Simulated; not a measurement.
# Single-point calculation of CaF$_{2}$ (charge −1)

The run: single-point calculation of CaF$_{2}$, charge −1, multiplicity 2. Method and program: UHF-MP2, frozen core/def2-TZVPD.

The geometry comes from this level: PBE0-D4/def2-TZVPD.

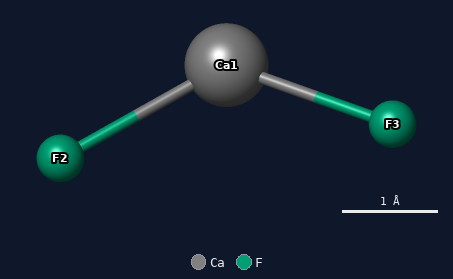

Fig. 1: The input geometry (ball-and-stick view, seen at an oblique angle; atoms are numbered from 1 in the order of the input). Sticks mark near contacts. Bond lengths as drawn: Ca–F 2.05 Å.

**Input**
```yaml
crystal:
  periodic: [false, false, false]
  atoms:
    - {symbol: Ca, position_ang: [-0.665006, -0.063997, 0.150938]}
    - {symbol: F, position_ang: [-0.035520, -0.196292, -1.793710]}
    - {symbol: F, position_ang: [0.700526, 0.260299, 1.642772]}
basis:
  gaussian: {orbitals: def2-TZVPD, initial_orbitals: start.molden}
total_charge: -1
magnetization: {spin_polarized: true, initial_magnetization: 1}
correlation: {method: mp2}
scf: {omitted_lower_state_checks: [starts]}
output: {orbitals: {seedname: orbitals}}
```

Command:
```bash
dft run in.yaml --threads 4 --pin off --events-out ev --progress --plain --max-ram 3916MiB
```

**What the program printed**
```
Functional definition: HF
  name "HF"
  cite "Fock, Z. Phys. 61, 126 (1930) doi:10.1007/BF01340294"
  parent pbe
  exchange = exact_x
  correlation = 0
these checks for a lower state are left out or cut short: starts
898 factors; integrals over basis functions are off by at most 5.5e-4 eV
mean field evaluation 1: about -23833.5782 eV, gradient 1.7e1 eV
mean field evaluation 2: about -23834.2106 eV, gradient 1.0e0 eV
mean field evaluation 4: about -23834.2377 eV, gradient 1.1e-1 eV
mean field evaluation 8: about -23834.2378 eV, gradient 3.6e-6 eV
mean field -23834.23782257 eV, -875.8920845526 hartree, gradient 3.6e-6 eV, S^2 0.750135; 0 other end points of the search recorded, 0 dependent functions left out
7 core orbitals not correlated: weight in the atoms' cores, before any rotation towards them, 1.000 or more for the frozen orbitals, at most 0.000 for the correlated occupied ones
reference -23834.23782257 eV, -875.8920845526 hartree; 13, 12 occupied and 96, 97 virtual orbitals, 898 factors
second order -20.07855141 eV of doubles, -0.00000000 eV of singles
Total energy: -23854.31637398 eV, -876.6299577073 hartree
Checks for a lower state left out: starts
```

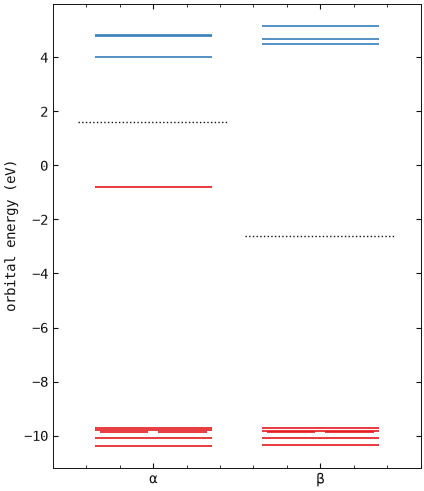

Fig. 2: Orbital energies near the frontier for α and β spins; the dotted line parts filled from empty levels, and levels within 0.02 eV of each other stand side by side. α: highest filled −0.81 eV, lowest empty 4.03 eV, 4.84 eV apart; β: highest filled −9.71 eV, lowest empty 4.49 eV, 14.20 eV apart.

**Results in brief**

- outcome: converged
- total energy: −23854.3164 eV
- mean-field energy: −23834.2378 eV
- ⟨S²⟩: 0.750
- SCF solution under orbital rotations: stable
- HOMO (either spin): −0.81 eV
- LUMO (either spin): 4.03 eV
- hardware: 4 threads of Arm Neoverse V2, 23 GiB of memory available, shared host
- wall time: 0.65 s (CPU time 2.2 s)
- peak memory: 0.25 GiB
